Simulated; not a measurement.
# Charge state +2 of V_O in SnO2 (P4_2/mnm)

Aim: the structure, spin and electronic states of V_O in SnO2 (P4_2/mnm) with charge +2. The model is a cell of 36 host atoms with 1 O taken out.

Method: plane-wave PAW DFT, r2SCAN; relaxation and single points of a defect supercell at fixed charge in a uniform background.

**1. Starting point**

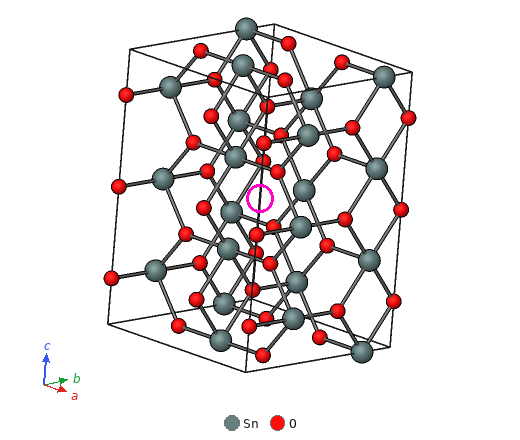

The cell as given, slightly off an axis (tin teal, oxygen red). A ring marks the centre wherever it is empty. Some periodic images of atoms are drawn too.

The cell holds 35 atoms: 12 Sn and 23 O. Cell: a = 6.728 Å, b = 6.728 Å, c = 9.602 Å, α = 90.0°, β = 90.0°, γ = 90.0°. It derives from SnO2 (space group P4_2/mnm). Nearest the centre at fractional (0.500, 0.694, 0.500): Sn14 at 2.06 Å, Sn27 at 2.07 Å, Sn16 at 2.07 Å, O18 at 2.61 Å, O33 at 2.92 Å, O22 at 2.92 Å, O21 at 2.92 Å, O34 at 2.92 Å. The cell carries charge +2.

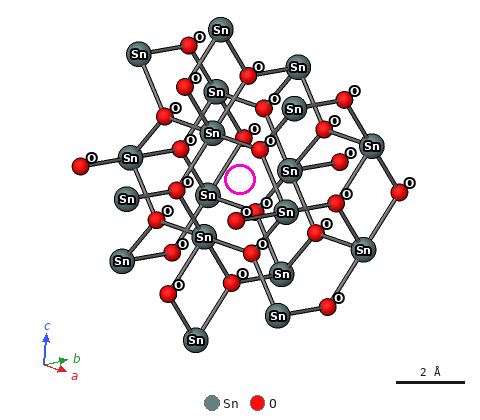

The atoms within 5 Å of the centre. A ring marks the centre wherever it is empty.

Coordinates:

```xyz
35
Lattice="4.7578 4.7578 0.0000 -4.7578 4.7578 0.0000 0.0000 0.0000 9.6020" Properties=species:S:1:pos:R:3 pbc="T T T"
Sn   -2.3789    2.3789    1.6003
Sn    2.3789    2.3789    1.6003
Sn    0.0000    0.0000    0.0000
Sn    0.0000    4.7578    0.0000
O    -3.8345    3.8345    1.6003
O     0.9233    3.8345    1.6003
O    -0.9233    0.9233    1.6003
O    -0.9233    5.6810    1.6003
O     1.4556    1.4556    0.0000
O     1.4556    6.2134    0.0000
O    -1.4556    3.3022    0.0000
O     3.3022    3.3022    0.0000
Sn   -2.3789    2.3789    4.8010
Sn    2.3789    2.3789    4.8010
Sn    0.0000    0.0000    3.2007
Sn    0.0000    4.7578    3.2007
O    -3.8345    3.8345    4.8010
O     0.9233    3.8345    4.8010
O    -0.9233    0.9233    4.8010
O     1.4556    1.4556    3.2007
O     1.4556    6.2134    3.2007
O    -1.4556    3.3022    3.2007
O     3.3022    3.3022    3.2007
Sn   -2.3789    2.3789    8.0017
Sn    2.3789    2.3789    8.0017
Sn    0.0000    0.0000    6.4014
Sn    0.0000    4.7578    6.4014
O    -3.8345    3.8345    8.0017
O     0.9233    3.8345    8.0017
O    -0.9233    0.9233    8.0017
O    -0.9233    5.6810    8.0017
O     1.4556    1.4556    6.4014
O     1.4556    6.2134    6.4014
O    -1.4556    3.3022    6.4014
O     3.3022    3.3022    6.4014
```

Known beforehand: the electronic dielectric constant, (4.60, 4.60, 4.91), and the static one, (13.48, 13.48, 10.42), from a response run on this crystal (DFPT, PBEsol) at that run's own cell.

The cell's shortest repeat is 6.7 Å.

**2. Relaxing the atoms, r2SCAN**

Each atom starts 0.05 Å or so off its site in a random direction: a symmetric start keeps its symmetry, and would miss off-centre moves and Jahn–Teller distortions. Forces are taken at one point at (¼, ¼, ¼). The cell holds 2 electrons fewer than the neutral one, with a uniform background that keeps it neutral on the whole.

The input, qp2.relax/input.yaml:

```yaml
crystal:
  lattice:
    - [4.75775154, 4.75775154, 0.0]
    - [-4.75775154, 4.75775154, 0.0]
    - [0.0, 0.0, 3.20068146]
  atoms:
    - { symbol: Sn, position: [0.0, 0.5, 0.5] }
    - { symbol: Sn, position: [0.5, 0.0, 0.5] }
    - { symbol: Sn, position: [0.0, 0.0, 0.0] }
    - { symbol: Sn, position: [0.5, 0.5, 0.0] }
    - { symbol: O, position: [0.0, 0.80594277, 0.5] }
    - { symbol: O, position: [0.5, 0.30594277, 0.5] }
    - { symbol: O, position: [0.0, 0.19405723, 0.5] }
    - { symbol: O, position: [0.5, 0.69405723, 0.5] }
    - { symbol: O, position: [0.30594277, 0.0, 0.0] }
    - { symbol: O, position: [0.80594277, 0.5, 0.0] }
    - { symbol: O, position: [0.19405723, 0.5, 0.0] }
    - { symbol: O, position: [0.69405723, 0.0, 0.0] }
  supercell: [1, 1, 3]
  defects: [{ vacancy: 19 }]
total_charge: 2
basis:
  ecutwfc: 500
  xc_grid: 2
hamiltonian:
  xc: r2scan
  pseudopotentials: { kind: paw, paw: { folder: soft_1 } }
kpoints:
  mp_grid: { grid: [1, 1, 1], shift: [0.25, 0.25, 0.25] }
scf:
  occupations: { method: fixed }
  max_iter: 100
output:
  forces: true
  charged_corrections: { epsilon: [4.6, 4.6, 4.91], static_epsilon: [13.48, 13.48, 10.42] }
relax:
  f_tol: 0.02
  max_steps: 80
  random_displacement: { amplitude: 0.05, seed: 941 }
checkpoint:
  write: "../qp2.relax.run"
  compress: false
  write_wavefunctions: true
  write_every: 100000
```

On the command line:

```sh
dft run input.yaml --threads 4 --pin off --max-ram 7536MiB --backend cpu --events-out ev --progress --plain --runs-dir out
```

Numbers of over 12 decimals in the logs are rounded to 6 here.

The program printed:

```text
[... repeated set-up lines and file paths are left out, and long positions are rounded to six places ...]
Engine: dft, aarch64-unknown-linux-gnu
Pseudopotentials: kind: paw
Pseudopotential: Sn, paw, valence charge 14, recommended cutoff 500 eV (meta_gga), soft_1/Sn.paw
Pseudopotential: O, paw, valence charge 6, recommended cutoff 500 eV (meta_gga), soft_1/O.paw
Functional definition: r2SCAN
  parameter k0 = 0.174
  parameter k1 = 0.065
  parameter a1 = 4.9479
  exchange = r2scan_x(k0 = k0, k1 = k1, a1 = a1)
  correlation = r2scan_c
Crystal: 35 atoms, lattice volume = 434.708 Å³
Basis set: ecut = 500 eV, 11099 PW (Γ), exchange–correlation on 100×100×144 points (8 copies of the dense FFT grid, shifted against one another)
Bands: 187, of which v1, the nominal top of the filled ones, is band 152 counted from 1 (151 counted from 0)
Symmetry: 1 space group operations
k-points: 1
Non-local potential: Sn, projectors of the file, l = 0: 2, l = 1: 2, l = 2: 2, l = 3: 1
Non-local potential: O, projectors of the file, l = 0: 2, l = 1: 2, l = 2: 1
PAW form: soft (Blöchl's): semilocal exchange-correlation on the pseudo side does not see the compensation charge
PAW frozen core: Sn, regenerated for the run's functional (the file was generated under x = pbe(κ = 0.804, μ = 0.219515), c = pbe(β = 0.066725))
PAW frozen core: O, regenerated for the run's functional (the file was generated under x = pbe(κ = 0.804, μ = 0.219515), c = pbe(β = 0.066725))
PAW one-centre angular grid: Sn, 590 points (default); XC on 160 Gauss nodes
PAW one-centre angular grid: O, 302 points (default); XC on 160 Gauss nodes
Initial density: superposition of atomic densities (chi_scale 0.1, normalization cell, long waves kept (reshape's long-wave potential 0.29 eV rms))
Initial wavefunctions: pseudopotential atomic-orbital guess
Functional: x = r2scan, c = r2scan; τ floored in thin density (d = 2e-4 eV/Å³)
SCF iter   1: F=—  HF=-85568.612292 eV  |F-HF|=—  |Δ(HF+E_count)|=         —  Δρ=9.16e-2  dr2=3.11e1  dr2_τ=3.00e0  ethr=3.10e-3  ⟨swp⟩=4.0  Hψ=609  notcnv=0  defer=33
preconditioner: auto → Resta (q_TF=auto, 2.570 Å⁻¹)  ε∞=3.2  [insulator: Δε(μ)=1.965 eV  Ē_g=20.977 eV  n_scr=122 (ndim 8)  ℏωp=31.1 eV  f_vac=0.000  ε∞_Penn≈3.2]
SCF iter   2: F=—  HF=-85563.176964 eV  |F-HF|=—  |Δ(HF+E_count)|=    5.44e0  Δρ=4.30e-2  dr2=4.63e0  dr2_τ=4.80e-1  ethr=3.10e-3  ⟨swp⟩=4.0  Hψ=361  notcnv=0  defer=33
SCF iter   3: F=—  HF=-85563.621399 eV  |F-HF|=—  |Δ(HF+E_count)|=   4.44e-1  Δρ=1.49e-2  dr2=8.75e-1  dr2_τ=5.98e-2  ethr=1.52e-3  ⟨swp⟩=4.0  Hψ=311  notcnv=0  defer=32
SCF iter   4: F=—  HF=-85563.617430 eV  |F-HF|=—  |Δ(HF+E_count)|=   3.97e-3  Δρ=3.56e-3  dr2=3.99e-2  dr2_τ=4.76e-3  ethr=2.88e-4  ⟨swp⟩=3.0  Hψ=230  notcnv=0  defer=33
SCF iter   5: F=—  HF=-85563.629314 eV  |F-HF|=—  |Δ(HF+E_count)|=   1.19e-2  Δρ=1.89e-3  dr2=1.28e-2  dr2_τ=1.52e-3  ethr=1.31e-5  ⟨swp⟩=2.0  Hψ=281  notcnv=0  defer=33
SCF iter   6: F=—  HF=-85563.628302 eV  |F-HF|=—  |Δ(HF+E_count)|=   1.01e-3  Δρ=5.80e-4  dr2=1.07e-3  dr2_τ=7.83e-5  ethr=4.22e-6  ⟨swp⟩=2.0  Hψ=250  notcnv=0  defer=33
SCF iter   7: F=—  HF=-85563.628354 eV  |F-HF|=—  |Δ(HF+E_count)|=   5.25e-5  Δρ=2.26e-4  dr2=1.91e-4  dr2_τ=1.91e-5  ethr=3.51e-7  ⟨swp⟩=2.0  Hψ=310  notcnv=0  defer=33
SCF iter   8: F=—  HF=-85563.628336 eV  |F-HF|=—  |Δ(HF+E_count)|=   1.85e-5  Δρ=8.58e-5  dr2=2.55e-5  dr2_τ=3.09e-6  ethr=6.28e-8  ⟨swp⟩=2.0  Hψ=248  notcnv=0  defer=33
SCF iter   9: F=-85563.628338 eV  HF=-85563.628338 eV  |F-HF|=1.57e-7  |Δ(HF+E_count)|=   2.40e-6  Δρ=2.41e-5  dr2=2.78e-6  dr2_τ=2.27e-7  ethr=3.29e-9  ⟨swp⟩=4.0  Hψ=564  notcnv=0
SCF 1 converged in 9 iterations: F = -85563.628338 eV  dr2 = 2.78e-6
  greatest PAW one-centre occupation: 0.995 electrons in one spin orbital (limit 2), on the Sn atom at site 2 (counted from 0), in its partial waves of l = 2
relax step   1: F+E_penalty+E_count = -85563.62833849 eV  Δ(F+E_penalty+E_count) = +0.000e0 eV  max|allowed force component| = 3.972e0 eV/Å  Δτ_max = 0.0000 Å  (9 SCF iters, dr2 threshold 1.00e-5 eV, accepted)
[... the SCF cycles and remarks between the steps are left out from here to the last step ...]
relax step   2: F+E_penalty+E_count = -85565.64014295 eV  Δ(F+E_penalty+E_count) = -2.012e0 eV  max|allowed force component| = 8.919e-1 eV/Å  Δτ_max = 0.1948 Å  (7 SCF iters, dr2 threshold 1.00e-4 eV, accepted)
relax step   3: F+E_penalty+E_count = -85565.93232588 eV  Δ(F+E_penalty+E_count) = -2.922e-1 eV  max|allowed force component| = 3.352e-1 eV/Å  Δτ_max = 0.1349 Å  (7 SCF iters, dr2 threshold 4.97e-5 eV, accepted)
relax step   4: F+E_penalty+E_count = -85565.93371444 eV  Δ(F+E_penalty+E_count) = -1.389e-3 eV  max|allowed force component| = 2.677e-1 eV/Å  Δτ_max = 0.0539 Å  (7 SCF iters, dr2 threshold 7.02e-6 eV, accepted)
relax step   5: F+E_penalty+E_count = -85565.95013898 eV  Δ(F+E_penalty+E_count) = -1.642e-2 eV  max|allowed force component| = 5.622e-2 eV/Å  Δτ_max = 0.0422 Å  (6 SCF iters, dr2 threshold 1.01e-5 eV, accepted)
SCF iter   1: F=—  HF=-85565.950617 eV  |F-HF|=—  |Δ(HF+E_count)|=         —  Δρ=9.01e-4  dr2=1.65e-3  dr2_τ=1.63e-2  ethr=3.72e-6  ⟨swp⟩=5.0  Hψ=413  notcnv=0  defer=33
SCF iter   2: F=—  HF=-85565.951705 eV  |F-HF|=—  |Δ(HF+E_count)|=   1.09e-3  Δρ=4.24e-4  dr2=3.87e-4  dr2_τ=2.57e-5  ethr=5.43e-7  ⟨swp⟩=2.0  Hψ=351  notcnv=0  defer=33
SCF iter   3: F=—  HF=-85565.951740 eV  |F-HF|=—  |Δ(HF+E_count)|=   3.48e-5  Δρ=1.41e-4  dr2=6.24e-5  dr2_τ=8.78e-6  ethr=1.27e-7  ⟨swp⟩=2.0  Hψ=306  notcnv=0  defer=31
SCF iter   4: F=—  HF=-85565.951328 eV  |F-HF|=—  |Δ(HF+E_count)|=   4.11e-4  Δρ=6.91e-5  dr2=1.57e-5  dr2_τ=2.06e-6  ethr=2.05e-8  ⟨swp⟩=2.0  Hψ=244  notcnv=0  defer=31
SCF iter   5: F=—  HF=-85565.951329 eV  |F-HF|=—  |Δ(HF+E_count)|=   6.00e-7  Δρ=1.37e-5  dr2=8.64e-7  dr2_τ=7.24e-8  ethr=5.15e-9  ⟨swp⟩=2.0  Hψ=238  notcnv=0  defer=31
SCF iter   6: F=—  HF=-85565.951329 eV  |F-HF|=—  |Δ(HF+E_count)|=   3.00e-7  Δρ=6.69e-6  dr2=1.43e-7  dr2_τ=1.67e-8  ethr=2.84e-10  ⟨swp⟩=2.0  Hψ=306  notcnv=0  defer=31
SCF iter   7: F=-85565.951329 eV  HF=-85565.951329 eV  |F-HF|=1.87e-8  |Δ(HF+E_count)|=   4.03e-8  Δρ=3.89e-6  dr2=4.97e-8  dr2_τ=5.51e-9  ethr=3.29e-11  ⟨swp⟩=5.0  Hψ=565  notcnv=0
SCF 6 converged in 7 iterations: F = -85565.951329 eV  dr2 = 4.97e-8
relax step   6: F+E_penalty+E_count = -85565.95132930 eV  Δ(F+E_penalty+E_count) = -1.190e-3 eV  max|allowed force component| = 5.319e-3 eV/Å  Δτ_max = 0.0086 Å  (7 SCF iters, accepted)
NSCF: frozen V_eff on 1 k-points
the band table was solved once a step of the walk had ended and its energy, with any forces and stress, was formed, with the checks that follow a solve (899 applications of the Hamiltonian). They found nothing against the state; [...]
iter 1 solved again at ethr=1.64e-11 eV; its pass at ethr=3.10e-3 eV (dr2=4.97e-8 eV) is discarded
SCF iter   1: F=—  HF=-85565.951329 eV  |F-HF|=—  |Δ(HF+E_count)|=         —  Δρ=3.89e-6  dr2=4.97e-8  dr2_τ=5.51e-9  ethr=1.64e-11  ⟨swp⟩=1.0  Hψ=523  notcnv=0
SCF iter   2: F=-85565.951329 eV  HF=-85565.951329 eV  |F-HF|=1.66e-9  |Δ(HF+E_count)|=  5.97e-10  Δρ=1.50e-6  dr2=7.69e-9  dr2_τ=1.30e-9  ethr=1.64e-11  ⟨swp⟩=4.0  Hψ=516  notcnv=0
SCF 7 converged in 2 iterations: F = -85565.951329 eV  dr2 = 7.69e-9
NSCF: frozen V_eff on 1 k-points
the band table was solved once a step of the walk had ended and its energy, with any forces and stress, was formed, with the checks that follow a solve (650 applications of the Hamiltonian). They found nothing against the state; [...]
SCF converged after 2 iterations
Free energy (F): -85565.951329 eV
Harris-Foulkes:  -85565.951329 eV  (|F-HF|=1.66e-9)
Internal energy: -85565.951329 eV  (E = F + TS)
E sigma→0 (E₀):  -85565.951329 eV
Fermi energy:    8.507158 eV
--- Per-component energies (eV) ---
  E_band       = -1040.421106
  E_kinetic    = 5925.898976
  E_local      = -19550.778828  (includes V_loc(G=0)·N_el)
  E_nonlocal   = 2929.751759
  E_hartree    = 8947.231479
  E_xc         = -2985.765574
  E_vxc        = -3324.047470  (∫ρ·V_xc dr)
  E_paw        = -56591.421627  (= ΣΔE_a)
  E_vpaw       = -5124.490672  (= ΣTr[D̂ρ^β])
  E_aug_tail   = 0.007321  (compensation charges beyond the density's cutoff)
  E_vtau       = 208.774720  (kinetic-family band-sum trace: ∫τ·v_τ [+ j·A + Jᵃ·Aᵃ] dr)
  E_ewald      = -24248.964044
  E_core_change = 8.089208  (= ΣΔE_core)
  E_smearing   = -0.000000  (= −TS)
  E_closure    = -0.000000  (closes the sum)
  E_deformation_potential = 34.862662  (in the stress; not in F)
  Σ components = -85565.951329   (vs F -85565.951329, Δ=0.00e0)
--- Forces (eV/Å), atoms counted from 1 ---
  atom   1  Sn    -0.00038865    -0.00281630    -0.00357991
  atom   2  Sn    -0.00070341     0.00345471     0.00342479
  atom   3  Sn    -0.00098558    -0.00018364     0.00131883
  atom   4  Sn    -0.00020528    -0.00012546     0.00064243
  atom   5  O      0.00011686     0.00157335     0.00208033
  atom   6  O      0.00112017    -0.00067857     0.00148856
  atom   7  O     -0.00142458     0.00048747    -0.00143153
  atom   8  O      0.00119665    -0.00207788     0.00181818
  atom   9  O     -0.00036965     0.00526372     0.00064807
  atom  10  O      0.00264361    -0.00103798     0.00012198
  atom  11  O      0.00062841    -0.00352114    -0.00113399
  atom  12  O     -0.00404102     0.00157898     0.00096353
  atom  13  Sn     0.00043440    -0.00477042    -0.00141832
  atom  14  Sn     0.00206394     0.00174249     0.00000142
  atom  15  Sn    -0.00033502     0.00023136     0.00070022
  atom  16  Sn     0.00093005    -0.00276652    -0.00042278
  atom  17  O     -0.00215168     0.00164763    -0.00114440
  atom  18  O     -0.00134063    -0.00029211    -0.00168859
  atom  19  O     -0.00220260     0.00268646     0.00017159
  atom  20  O     -0.00249623    -0.00090758     0.00049803
  atom  21  O     -0.00046278    -0.00021926     0.00127672
  atom  22  O      0.00460990     0.00104912     0.00108789
  atom  23  O      0.00023000     0.00032078    -0.00020040
  atom  24  Sn     0.00096288    -0.00359828     0.00195403
  atom  25  Sn    -0.00301933     0.00174967    -0.00288405
  atom  26  Sn    -0.00020462     0.00067298    -0.00246738
  atom  27  Sn    -0.00015194     0.00104163     0.00324337
  atom  28  O     -0.00157866     0.00130363    -0.00199865
  atom  29  O      0.00100936    -0.00167702    -0.00173699
  atom  30  O     -0.00239928    -0.00010852     0.00113549
  atom  31  O      0.00221017    -0.00362401    -0.00409040
  atom  32  O     -0.00267576    -0.00027195    -0.00046652
  atom  33  O     -0.00070242     0.00096441     0.00079729
  atom  34  O      0.00509369     0.00127401     0.00099029
  atom  35  O     -0.00022666    -0.00052588     0.00032679
  max |Σ_I F_I| component: 4.82e-3 eV/Å
--- Charged-cell corrections in eV (Makov–Payne, q = +2.000 e, ε = [13.480, 13.480, 10.420]) ---
  F (periodic)     = -85565.951329  (uncorrected; the corrections below are reported, never added to it)
  E_corr1          = +0.794602  (monopole, q²α_M/2ε̄L, of the cell on which ε is isotropic)
  F Makov-Payne    = -85565.156727  (F + E_corr1; no measured alignment; for a localised charge, not one spread in a band: unchecked)
  no potential alignment in this run, which stands beside a crystal: run the host's input off dft write-host-input, and read the two finished runs by dft place-levels (neither reads a slab, a wire or a sheet, whose cell leaves a vacuum)
--- Band table (eV) ---
  k-point 0: bands = ["-13.4685", "-13.0901", "-12.9960", "-12.9155", [... 179 left out ...] "20.0991", "20.2229", "20.3282", "20.4819"]
--- Relaxed structure (6 steps of the walk, 6 accepted, 0 SCFs on fresh bases) ---
  F+E_penalty+E_count = -85565.95132930 eV   max|allowed force component| = 5.319e-3 eV/Å
  atoms:
    - { symbol: Sn, position: [-0.002303, 0.504203, 0.165970] }
    - { symbol: Sn, position: [0.497343, -0.009837, 0.165581] }
    - { symbol: Sn, position: [-0.002535, 0.004123, 0.000214] }
    - { symbol: Sn, position: [0.497791, 0.493850, 0.000169] }
    - { symbol: O, position: [0.000688, 0.808993, 0.168156] }
    - { symbol: O, position: [0.501296, 0.293703, 0.161888] }
    - { symbol: O, position: [-0.005317, 0.197509, 0.170350] }
    - { symbol: O, position: [0.494251, 0.688520, 0.165698] }
    - { symbol: O, position: [0.303117, -0.003933, 0.000179] }
    - { symbol: O, position: [0.802321, 0.502770, 0.000189] }
    - { symbol: O, position: [0.193058, 0.496331, 0.000233] }
    - { symbol: O, position: [0.691951, -0.010179, 0.000272] }
    - { symbol: Sn, position: [-0.002738, 0.502533, 0.500240] }
    - { symbol: Sn, position: [0.498033, 0.041083, 0.500263] }
    - { symbol: Sn, position: [-0.002589, 5.186966256135318e-5, 0.334398] }
    - { symbol: Sn, position: [0.497760, 0.485369, 0.316674] }
    - { symbol: O, position: [0.001426, 0.806900, 0.500250] }
    - { symbol: O, position: [0.500103, 0.343050, 0.500159] }
    - { symbol: O, position: [-0.006314, 0.197495, 0.500185] }
    - { symbol: O, position: [0.308331, -0.001169, 0.339218] }
    - { symbol: O, position: [0.797916, 0.511994, 0.335458] }
    - { symbol: O, position: [0.197296, 0.506017, 0.335689] }
    - { symbol: O, position: [0.686521, -0.007890, 0.339376] }
    - { symbol: Sn, position: [-0.002278, 0.504327, 0.834451] }
    - { symbol: Sn, position: [0.497474, -0.009664, 0.834867] }
    - { symbol: Sn, position: [-0.002448, 0.000190, 0.666080] }
    - { symbol: Sn, position: [0.497820, 0.485551, 0.683637] }
    - { symbol: O, position: [0.000565, 0.809053, 0.832226] }
    - { symbol: O, position: [0.501158, 0.293866, 0.838411] }
    - { symbol: O, position: [-0.005446, 0.197562, 0.830197] }
    - { symbol: O, position: [0.494344, 0.688574, 0.834733] }
    - { symbol: O, position: [0.308269, -0.000811, 0.661322] }
    - { symbol: O, position: [0.798013, 0.511777, 0.664919] }
    - { symbol: O, position: [0.197319, 0.506119, 0.664800] }
    - { symbol: O, position: [0.686597, -0.007336, 0.661110] }
```

Run time: 36 s. Hardware: 4 threads of Arm Neoverse V2, shared host; peak memory 0.98 GiB.

[end of part 1 of 2]

[Logs are printed without paths, hosts, clocks, repeated set-up lines and the standing remarks that a program may print on its own settings, such as how far it seeks lower states.]

[Hosts, paths, dates, database ids (printed as entryN), source tags and the programs' standing remarks are cut or masked in the printed files.]

[A defect's name tells the site on which it was built; relaxed atoms can leave that site.]

[For some hosts the program warned that the k-mesh of the response run may be too coarse for force constants and the static dielectric constant; such warnings are not shown here.]
